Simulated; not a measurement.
**Si2N (doublet): PBE, BLYP, r2SCAN, B97M-V, PBE0, B3LYP, wB97M-V over vertical spin and charge gaps, def2-QZVPP**

Aim: run Si2N (doublet) with these functionals over vertical spin and charge gaps, and hold them against the top wave-function level at the same points.

Computed with an electronic-structure code, Gaussian basis. Level: def2-QZVPP, all electrons in the functionals.

Plan: PBE, BLYP, r2SCAN, B97M-V, PBE0, B3LYP, wB97M-V, at charge 0, doublet; charge 0, quartet; charge 1, singlet; charge 1, triplet.

2 further runs of the same task are left out: 2 set aside as unsound or not needed. Runs told in other sessions of the task aren't counted.

## (1) What is computed

The geometry is a PBE0/def2-TZVP stationary point (not a proven minimum).

3 atoms, charge 0, spin multiplicity 2.

Atoms are counted from 1 here; the program's logs count them from 0.

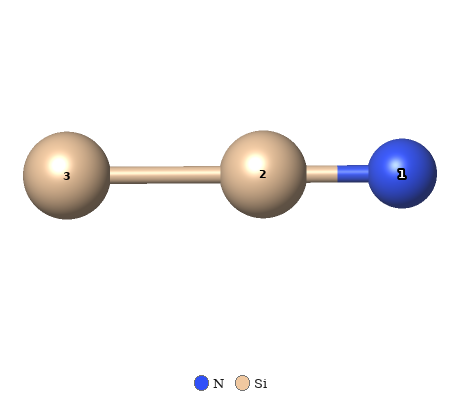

The geometry (nitrogen blue, silicon light orange); atoms are numbered from 1 in the order of the file.

No dispersion term is added; B97M-V, wB97M-V hold VV10 nonlocal correlation. B3LYP takes the VWN-RPA correlation.

The geometry shown and the zero of energy belong to the point charge 0, doublet. The yardstick, UCCSD(T), and other wave-function levels (R restricted, U unrestricted, valence and pair active spaces) come from earlier runs.

## (2) PBE, charge 0, doublet

File in.yaml:

```yaml
crystal:
  periodic: [false, false, false]
  atoms:
    - {symbol: N, position_ang: [0.000000, 0.000000, -1.829133]}
    - {symbol: Si, position_ang: [0.000000, 0.000000, -0.222533]}
    - {symbol: Si, position_ang: [0.000000, 0.000000, 2.051667]}
basis:
  gaussian: {orbitals: "def2-QZVPP.json"}
magnetization: {spin_polarized: true, initial_magnetization: 1}
hamiltonian: {xc: {name: PBE}}
output: {orbitals: {seedname: orbitals}}
```

The run is started by

```bash
$ dft run in.yaml --threads 1 --pin off --events-out ev --progress --plain --max-ram 2393MiB
```

Output:

```text
Functional definition: PBE
  name "PBE"
  cite "Perdew, Burke & Ernzerhof, Phys. Rev. Lett. 77, 3865 (1996) doi:10.1103/PhysRevLett.77.3865"
  parent pbe
  parameter kappa = 0.804
  parameter beta = 0.06672455060314922
  exchange = pbe_x(kappa = kappa, mu = beta*pi^2/3)
  correlation = pbe_c(beta = beta)
877 factors; their error is unknown
mean field evaluation 1: about -17206.1600 eV, gradient 7.1e1 eV
mean field evaluation 2: about -16897.0943 eV, gradient 1.4e2 eV
mean field evaluation 4: about -17190.8075 eV, gradient 6.5e1 eV
mean field evaluation 8: about -17231.9066 eV, gradient 8.8e0 eV
mean field evaluation 16: about -17232.4061 eV, gradient 2.6e-2 eV
mean field evaluation 32: about -17229.2509 eV, gradient 1.5e1 eV
mean field evaluation 64: about -17232.4068 eV, gradient 1.8e-3 eV
mean field evaluation 96: about -17229.0983 eV, gradient 1.5e1 eV
mean field evaluation 128: about -17228.6215 eV, gradient 4.9e0 eV
mean field evaluation 160: about -17229.9872 eV, gradient 4.7e0 eV
mean field -17232.40682543 eV, -633.2792702898 hartree, gradient 2.7e-6 eV, S^2 0.783457; 12 other end points of the search recorded, 0 dependent functions left out
reference -17232.40686160 eV, -633.2792716190 hartree; 18, 17 occupied and 179, 180 virtual orbitals, 877 factors
Total energy: -17232.40686160 eV, -633.2792716190 hartree
```

Wall time 50 s (1 thread of Arm Neoverse V1, shared host); peak memory 0.53 GiB.

From the report: ⟨S²⟩ of the determinant 0.783 (pure doublet: 0.75).

## (3) PBE, charge 0, quartet

Edit in.yaml of step 2 so:

```diff
@@ -8,3 +8,3 @@
   gaussian: {orbitals: "def2-QZVPP.json"}
-magnetization: {spin_polarized: true, initial_magnetization: 1}
+magnetization: {spin_polarized: true, initial_magnetization: 3}
 hamiltonian: {xc: {name: PBE}}
```

The command is unchanged.

Output, cut to the lines that bear on the results:

```text
Functional definition: PBE
  name "PBE"
  cite "Perdew, Burke & Ernzerhof, Phys. Rev. Lett. 77, 3865 (1996) doi:10.1103/PhysRevLett.77.3865"
  parent pbe
[...]
877 factors; their error is unknown
[...]
mean field -17231.53492114 eV, -633.2472283982 hartree, gradient 2.4e-6 eV, S^2 3.766920; 11 other end points of the search recorded, 0 dependent functions left out
reference -17231.53495962 eV, -633.2472298120 hartree; 19, 16 occupied and 178, 181 virtual orbitals, 877 factors
Total energy: -17231.53495962 eV, -633.2472298120 hartree
```

It took 48 s on 1 thread of Arm Neoverse V1, shared host; peak memory 0.49 GiB.

From the report: ⟨S²⟩ of the determinant 3.767 (pure quartet: 3.75).

From charge 0, doublet: +20.1 kcal/mol.

## (4) PBE, charge 1, singlet

Edit in.yaml of step 3 so:

```diff
@@ -8,3 +8,4 @@
   gaussian: {orbitals: "def2-QZVPP.json"}
-magnetization: {spin_polarized: true, initial_magnetization: 3}
+total_charge: 1
+magnetization: {spin_polarized: true, initial_magnetization: 0}
 hamiltonian: {xc: {name: PBE}}
```

The command is unchanged.

Output, cut to the lines that bear on the results:

```text
Functional definition: PBE
  name "PBE"
  cite "Perdew, Burke & Ernzerhof, Phys. Rev. Lett. 77, 3865 (1996) doi:10.1103/PhysRevLett.77.3865"
  parent pbe
[...]
877 factors; their error is unknown
[...]
mean field -17223.82811474 eV, -632.9640084868 hartree, gradient 1.8e-5 eV, S^2 0.532325; 13 other end points of the search recorded, 0 dependent functions left out
reference -17223.82815750 eV, -632.9640100579 hartree; 17, 17 occupied and 180, 180 virtual orbitals, 877 factors
Total energy: -17223.82815750 eV, -632.9640100579 hartree
```

Run time: 49 s. Hardware: 1 thread of Arm Neoverse V1, shared host; peak memory 0.51 GiB.

From the report: ⟨S²⟩ of the determinant 0.532 (pure singlet: 0.00). The determinant of PBE (⟨S²⟩ 0.53) is far from a pure spin state, so its energy mixes those of several spin states; that is harmless only where they are near-degenerate.

From charge 0, doublet: +197.8 kcal/mol.

## (5) PBE, charge 1, triplet

Edit in.yaml of step 4 so:

```diff
@@ -9,3 +9,3 @@
 total_charge: 1
-magnetization: {spin_polarized: true, initial_magnetization: 0}
+magnetization: {spin_polarized: true, initial_magnetization: 2}
 hamiltonian: {xc: {name: PBE}}
```

The command is unchanged.

Output, cut to the lines that bear on the results:

```text
Functional definition: PBE
  name "PBE"
  cite "Perdew, Burke & Ernzerhof, Phys. Rev. Lett. 77, 3865 (1996) doi:10.1103/PhysRevLett.77.3865"
  parent pbe
[...]
877 factors; their error is unknown
[...]
mean field -17223.04863492 eV, -632.9353631316 hartree, gradient 7.7e-6 eV, S^2 2.023748; 10 other end points of the search recorded, 0 dependent functions left out
reference -17223.04867780 eV, -632.9353647076 hartree; 18, 16 occupied and 179, 181 virtual orbitals, 877 factors
Total energy: -17223.04867780 eV, -632.9353647076 hartree
```

It took 58 s on 1 thread of Arm Neoverse V1, shared host; peak memory 0.52 GiB.

From the report: ⟨S²⟩ of the determinant 2.024 (pure triplet: 2.00).

From charge 0, doublet: +215.8 kcal/mol.

## (6) BLYP, charge 0, doublet

Edit in.yaml of step 5 so:

```diff
@@ -8,5 +8,3 @@
   gaussian: {orbitals: "def2-QZVPP.json"}
-total_charge: 1
-magnetization: {spin_polarized: true, initial_magnetization: 2}
-hamiltonian: {xc: {name: PBE}}
-output: {orbitals: {seedname: orbitals}}
+magnetization: {spin_polarized: true, initial_magnetization: 1}
+hamiltonian: {xc: {name: BLYP}}
```

Launched as before.

Output, cut to the lines that bear on the results:

```text
Functional definition: BLYP
  name "BLYP"
  cite "Becke, Phys. Rev. A 38, 3098 (1988) doi:10.1103/PhysRevA.38.3098"
  cite "Lee, Yang & Parr, Phys. Rev. B 37, 785 (1988) doi:10.1103/PhysRevB.37.785"
[...]
877 factors; their error is unknown
[...]
mean field -17242.20315203 eV, -633.6392786522 hartree, gradient 8.3e-6 eV, S^2 0.762953; 14 other end points of the search recorded, 0 dependent functions left out
reference -17242.20342434 eV, -633.6392886593 hartree; 18, 17 occupied and 179, 180 virtual orbitals, 877 factors
Total energy: -17242.20342434 eV, -633.6392886593 hartree
```

It took 51 s on 1 thread of Arm Neoverse V1, shared host; peak memory 0.53 GiB.

From the report: ⟨S²⟩ of the determinant 0.763 (pure doublet: 0.75).

## (7) BLYP, charge 0, quartet

Edit in.yaml of step 6 so:

```diff
@@ -8,3 +8,3 @@
   gaussian: {orbitals: "def2-QZVPP.json"}
-magnetization: {spin_polarized: true, initial_magnetization: 1}
+magnetization: {spin_polarized: true, initial_magnetization: 3}
 hamiltonian: {xc: {name: BLYP}}
```

Same command.

Output, cut to the lines that bear on the results:

```text
Functional definition: BLYP
  name "BLYP"
  cite "Becke, Phys. Rev. A 38, 3098 (1988) doi:10.1103/PhysRevA.38.3098"
  cite "Lee, Yang & Parr, Phys. Rev. B 37, 785 (1988) doi:10.1103/PhysRevB.37.785"
[...]
877 factors; their error is unknown
[...]
mean field -17241.21128251 eV, -633.6028281195 hartree, gradient 9.7e-6 eV, S^2 3.764065; 13 other end points of the search recorded, 0 dependent functions left out
reference -17241.21155832 eV, -633.6028382553 hartree; 19, 16 occupied and 178, 181 virtual orbitals, 877 factors
Total energy: -17241.21155832 eV, -633.6028382553 hartree
```

Run time: 57 s. Hardware: 1 thread of Arm Neoverse V1, shared host; peak memory 0.5 GiB.

From the report: ⟨S²⟩ of the determinant 3.764 (pure quartet: 3.75).

From charge 0, doublet: +22.9 kcal/mol.

## (8) BLYP, charge 1, singlet

Edit in.yaml of step 7 so:

```diff
@@ -8,3 +8,4 @@
   gaussian: {orbitals: "def2-QZVPP.json"}
-magnetization: {spin_polarized: true, initial_magnetization: 3}
+total_charge: 1
+magnetization: {spin_polarized: true, initial_magnetization: 0}
 hamiltonian: {xc: {name: BLYP}}
```

Same command.

Output, cut to the lines that bear on the results:

```text
Functional definition: BLYP
  name "BLYP"
  cite "Becke, Phys. Rev. A 38, 3098 (1988) doi:10.1103/PhysRevA.38.3098"
  cite "Lee, Yang & Parr, Phys. Rev. B 37, 785 (1988) doi:10.1103/PhysRevB.37.785"
[...]
877 factors; their error is unknown
[...]
mean field -17233.82943232 eV, -633.3315501286 hartree, gradient 2.9e-5 eV, S^2 0.394802; 13 other end points of the search recorded, 0 dependent functions left out
reference -17233.82973382 eV, -633.3315612085 hartree; 17, 17 occupied and 180, 180 virtual orbitals, 877 factors
Total energy: -17233.82973382 eV, -633.3315612085 hartree
```

It took 47 s on 1 thread of Arm Neoverse V1, shared host; peak memory 0.51 GiB.

From the report: ⟨S²⟩ of the determinant 0.395 (pure singlet: 0.00).

From charge 0, doublet: +193.1 kcal/mol.

## (9) BLYP, charge 1, triplet

Edit in.yaml of step 8 so:

```diff
@@ -9,3 +9,3 @@
 total_charge: 1
-magnetization: {spin_polarized: true, initial_magnetization: 0}
+magnetization: {spin_polarized: true, initial_magnetization: 2}
 hamiltonian: {xc: {name: BLYP}}
```

Same command.

Output, cut to the lines that bear on the results:

```text
Functional definition: BLYP
  name "BLYP"
  cite "Becke, Phys. Rev. A 38, 3098 (1988) doi:10.1103/PhysRevA.38.3098"
  cite "Lee, Yang & Parr, Phys. Rev. B 37, 785 (1988) doi:10.1103/PhysRevB.37.785"
[...]
877 factors; their error is unknown
[...]
mean field -17233.00359985 eV, -633.3012013452 hartree, gradient 3.0e-6 eV, S^2 2.023327; 10 other end points of the search recorded, 0 dependent functions left out
reference -17233.00390047 eV, -633.3012123927 hartree; 18, 16 occupied and 179, 181 virtual orbitals, 877 factors
Total energy: -17233.00390047 eV, -633.3012123927 hartree
```

Run time: 63 s. Hardware: 1 thread of Arm Neoverse V1, shared host; peak memory 0.53 GiB.

From the report: ⟨S²⟩ of the determinant 2.023 (pure triplet: 2.00).

From charge 0, doublet: +212.1 kcal/mol.

## (10) r2SCAN, charge 0, doublet

Edit in.yaml of step 9 so:

```diff
@@ -8,4 +8,3 @@
   gaussian: {orbitals: "def2-QZVPP.json"}
-total_charge: 1
-magnetization: {spin_polarized: true, initial_magnetization: 2}
-hamiltonian: {xc: {name: BLYP}}
+magnetization: {spin_polarized: true, initial_magnetization: 1}
+hamiltonian: {xc: {name: r2SCAN}}
```

Launched as before.

Output, cut to the lines that bear on the results:

```text
Functional definition: r2SCAN
  name "r2SCAN"
  cite "Furness, Kaplan, Ning, Perdew & Sun, J. Phys. Chem. Lett. 11, 8208 (2020) doi:10.1021/acs.jpclett.0c02405"
  cite "Furness, Kaplan, Ning, Perdew & Sun, J. Phys. Chem. Lett. 11, 9248 (2020) doi:10.1021/acs.jpclett.0c03077"
  parent r2scan
[...]
877 factors; their error is unknown
[...]
mean field -17239.42840765 eV, -633.5373086768 hartree, gradient 8.7e-6 eV, S^2 1.202031; 17 other end points of the search recorded, 0 dependent functions left out
reference -17239.42842516 eV, -633.5373093204 hartree; 18, 17 occupied and 179, 180 virtual orbitals, 877 factors
Total energy: -17239.42842516 eV, -633.5373093204 hartree
```

It took 2.7 min on 1 thread of Arm Neoverse V1, shared host; peak memory 0.57 GiB.

From the report: ⟨S²⟩ of the determinant 1.202 (pure doublet: 0.75).

## (11) r2SCAN, charge 0, quartet

Edit in.yaml of step 10 so:

```diff
@@ -8,3 +8,3 @@
   gaussian: {orbitals: "def2-QZVPP.json"}
-magnetization: {spin_polarized: true, initial_magnetization: 1}
+magnetization: {spin_polarized: true, initial_magnetization: 3}
 hamiltonian: {xc: {name: r2SCAN}}
```

Launched as before.

Output, cut to the lines that bear on the results:

```text
Functional definition: r2SCAN
  name "r2SCAN"
  cite "Furness, Kaplan, Ning, Perdew & Sun, J. Phys. Chem. Lett. 11, 8208 (2020) doi:10.1021/acs.jpclett.0c02405"
  cite "Furness, Kaplan, Ning, Perdew & Sun, J. Phys. Chem. Lett. 11, 9248 (2020) doi:10.1021/acs.jpclett.0c03077"
  parent r2scan
[...]
877 factors; their error is unknown
[...]
mean field -17238.80323442 eV, -633.5143339846 hartree, gradient 8.7e-6 eV, S^2 3.785549; 7 other end points of the search recorded, 0 dependent functions left out
reference -17238.80325188 eV, -633.5143346262 hartree; 19, 16 occupied and 178, 181 virtual orbitals, 877 factors
Total energy: -17238.80325188 eV, -633.5143346262 hartree
```

It took 88 s on 1 thread of Arm Neoverse V1, shared host; peak memory 0.49 GiB.

From the report: ⟨S²⟩ of the determinant 3.786 (pure quartet: 3.75).

From charge 0, doublet: +14.4 kcal/mol.

## (12) r2SCAN, charge 1, singlet

Edit in.yaml of step 11 so:

```diff
@@ -8,3 +8,4 @@
   gaussian: {orbitals: "def2-QZVPP.json"}
-magnetization: {spin_polarized: true, initial_magnetization: 3}
+total_charge: 1
+magnetization: {spin_polarized: true, initial_magnetization: 0}
 hamiltonian: {xc: {name: r2SCAN}}
```

Launched as before.

Output, cut to the lines that bear on the results:

```text
Functional definition: r2SCAN
  name "r2SCAN"
  cite "Furness, Kaplan, Ning, Perdew & Sun, J. Phys. Chem. Lett. 11, 8208 (2020) doi:10.1021/acs.jpclett.0c02405"
  cite "Furness, Kaplan, Ning, Perdew & Sun, J. Phys. Chem. Lett. 11, 9248 (2020) doi:10.1021/acs.jpclett.0c03077"
  parent r2scan
[...]
877 factors; their error is unknown
[...]
mean field -17230.76051151 eV, -633.2187693690 hartree, gradient 2.3e-5 eV, S^2 0.971518; 12 other end points of the search recorded, 0 dependent functions left out
reference -17230.76052900 eV, -633.2187700117 hartree; 17, 17 occupied and 180, 180 virtual orbitals, 877 factors
Total energy: -17230.76052900 eV, -633.2187700117 hartree
```

It took 2.3 min on 1 thread of Arm Neoverse V1, shared host; peak memory 0.57 GiB.

From the report: ⟨S²⟩ of the determinant 0.972 (pure singlet: 0.00). The determinant of r2SCAN (⟨S²⟩ 0.97) is far from a pure spin state, so its energy mixes those of several spin states; that is harmless only where they are near-degenerate.

From charge 0, doublet: +199.9 kcal/mol.

## (13) r2SCAN, charge 1, triplet

Edit in.yaml of step 12 so:

```diff
@@ -9,3 +9,3 @@
 total_charge: 1
-magnetization: {spin_polarized: true, initial_magnetization: 0}
+magnetization: {spin_polarized: true, initial_magnetization: 2}
 hamiltonian: {xc: {name: r2SCAN}}
```

Launched as before.

Output, cut to the lines that bear on the results:

```text
Functional definition: r2SCAN
  name "r2SCAN"
  cite "Furness, Kaplan, Ning, Perdew & Sun, J. Phys. Chem. Lett. 11, 8208 (2020) doi:10.1021/acs.jpclett.0c02405"
  cite "Furness, Kaplan, Ning, Perdew & Sun, J. Phys. Chem. Lett. 11, 9248 (2020) doi:10.1021/acs.jpclett.0c03077"
  parent r2scan
[...]
877 factors; their error is unknown
[...]
mean field -17230.16647571 eV, -633.1969389561 hartree, gradient 1.8e-5 eV, S^2 2.124570; 11 other end points of the search recorded, 0 dependent functions left out
reference -17230.16649299 eV, -633.1969395911 hartree; 18, 16 occupied and 179, 181 virtual orbitals, 877 factors
Total energy: -17230.16649299 eV, -633.1969395911 hartree
```

Run time: 2.2 min. Hardware: 1 thread of Arm Neoverse V1, shared host; peak memory 0.56 GiB.

From the report: ⟨S²⟩ of the determinant 2.125 (pure triplet: 2.00).

From charge 0, doublet: +213.6 kcal/mol.

## (14) B97M-V, charge 0, doublet

Edit in.yaml of step 13 so:

```diff
@@ -8,4 +8,3 @@
   gaussian: {orbitals: "def2-QZVPP.json"}
-total_charge: 1
-magnetization: {spin_polarized: true, initial_magnetization: 2}
-hamiltonian: {xc: {name: r2SCAN}}
+magnetization: {spin_polarized: true, initial_magnetization: 1}
+hamiltonian: {xc: {name: B97M-V}}
```

Same command.

Output, cut to the lines that bear on the results:

```text
Functional definition: B97M-V
  name "B97M-V"
  cite "Mardirossian & Head-Gordon, J. Chem. Phys. 142, 074111 (2015) doi:10.1063/1.4907719"
  cite "Becke, J. Chem. Phys. 107, 8554 (1997) doi:10.1063/1.475007"
  cite "Vydrov & Van Voorhis, J. Chem. Phys. 133, 244103 (2010) doi:10.1063/1.3521275"
  # Of w^i u^j: cxij and so on, Table III.
[...]
  gx(w, u) = cx00 + cx01*u + cx02*u^2 + (cx10 + cx11*u)*w
  gss(w, u) = css00 + css02*u^2 + css10*w + (css32*w^3 + css42*w^4)*u^2
  gos(w, u) = cos00 + cos01*u + cos03*u^3 + cos10*w + cos32*w^3*u^2
[...]
      + integral(e_c_pw_mod_opposite_spin*gos(b97_w_opposite, b97_u_opposite)) + vv10(b, c)
877 factors; their error is unknown
[...]
mean field -17237.29622650 eV, -633.4589524648 hartree, gradient 2.4e-5 eV, S^2 1.126856; 11 other end points of the search recorded, 0 dependent functions left out
reference -17237.29628057 eV, -633.4589544519 hartree; 18, 17 occupied and 179, 180 virtual orbitals, 877 factors
Total energy: -17237.29628057 eV, -633.4589544519 hartree
```

Run time: 92 s. Hardware: 1 thread of Arm Neoverse V1, shared host; peak memory 0.58 GiB.

From the report: ⟨S²⟩ of the determinant 1.127 (pure doublet: 0.75).

## (15) B97M-V, charge 0, quartet

Edit in.yaml of step 14 so:

```diff
@@ -8,3 +8,3 @@
   gaussian: {orbitals: "def2-QZVPP.json"}
-magnetization: {spin_polarized: true, initial_magnetization: 1}
+magnetization: {spin_polarized: true, initial_magnetization: 3}
 hamiltonian: {xc: {name: B97M-V}}
```

Launched as before.

Output, cut to the lines that bear on the results:

```text
Functional definition: B97M-V
  name "B97M-V"
  cite "Mardirossian & Head-Gordon, J. Chem. Phys. 142, 074111 (2015) doi:10.1063/1.4907719"
  cite "Becke, J. Chem. Phys. 107, 8554 (1997) doi:10.1063/1.475007"
  cite "Vydrov & Van Voorhis, J. Chem. Phys. 133, 244103 (2010) doi:10.1063/1.3521275"
  # Of w^i u^j: cxij and so on, Table III.
[...]
  gx(w, u) = cx00 + cx01*u + cx02*u^2 + (cx10 + cx11*u)*w
  gss(w, u) = css00 + css02*u^2 + css10*w + (css32*w^3 + css42*w^4)*u^2
  gos(w, u) = cos00 + cos01*u + cos03*u^3 + cos10*w + cos32*w^3*u^2
[...]
      + integral(e_c_pw_mod_opposite_spin*gos(b97_w_opposite, b97_u_opposite)) + vv10(b, c)
877 factors; their error is unknown
[...]
mean field -17236.67297142 eV, -633.4360482630 hartree, gradient 9.3e-6 eV, S^2 3.773639; 7 other end points of the search recorded, 0 dependent functions left out
reference -17236.67302631 eV, -633.4360502802 hartree; 19, 16 occupied and 178, 181 virtual orbitals, 877 factors
Total energy: -17236.67302631 eV, -633.4360502802 hartree
```

Run time: 74 s. Hardware: 1 thread of Arm Neoverse V1, shared host; peak memory 0.51 GiB.

From the report: ⟨S²⟩ of the determinant 3.774 (pure quartet: 3.75).

From charge 0, doublet: +14.4 kcal/mol.

## (16) B97M-V, charge 1, singlet

Edit in.yaml of step 15 so:

```diff
@@ -8,3 +8,4 @@
   gaussian: {orbitals: "def2-QZVPP.json"}
-magnetization: {spin_polarized: true, initial_magnetization: 3}
+total_charge: 1
+magnetization: {spin_polarized: true, initial_magnetization: 0}
 hamiltonian: {xc: {name: B97M-V}}
```

The command is unchanged.

Output, cut to the lines that bear on the results:

```text
Functional definition: B97M-V
  name "B97M-V"
  cite "Mardirossian & Head-Gordon, J. Chem. Phys. 142, 074111 (2015) doi:10.1063/1.4907719"
  cite "Becke, J. Chem. Phys. 107, 8554 (1997) doi:10.1063/1.475007"
  cite "Vydrov & Van Voorhis, J. Chem. Phys. 133, 244103 (2010) doi:10.1063/1.3521275"
  # Of w^i u^j: cxij and so on, Table III.
[...]
  gx(w, u) = cx00 + cx01*u + cx02*u^2 + (cx10 + cx11*u)*w
  gss(w, u) = css00 + css02*u^2 + css10*w + (css32*w^3 + css42*w^4)*u^2
  gos(w, u) = cos00 + cos01*u + cos03*u^3 + cos10*w + cos32*w^3*u^2
[...]
      + integral(e_c_pw_mod_opposite_spin*gos(b97_w_opposite, b97_u_opposite)) + vv10(b, c)
877 factors; their error is unknown
[...]
mean field -17228.78206224 eV, -633.1460626994 hartree, gradient 1.7e-5 eV, S^2 0.901077; 12 other end points of the search recorded, 0 dependent functions left out
reference -17228.78212466 eV, -633.1460649933 hartree; 17, 17 occupied and 180, 180 virtual orbitals, 877 factors
Total energy: -17228.78212466 eV, -633.1460649933 hartree
```

It took 2 min on 1 thread of Arm Neoverse V1, shared host; peak memory 0.58 GiB.

From the report: ⟨S²⟩ of the determinant 0.901 (pure singlet: 0.00). The determinant of B97M-V (⟨S²⟩ 0.90) is far from a pure spin state, so its energy mixes those of several spin states; that is harmless only where they are near-degenerate.

From charge 0, doublet: +196.3 kcal/mol.

[end of part 1 of 2]
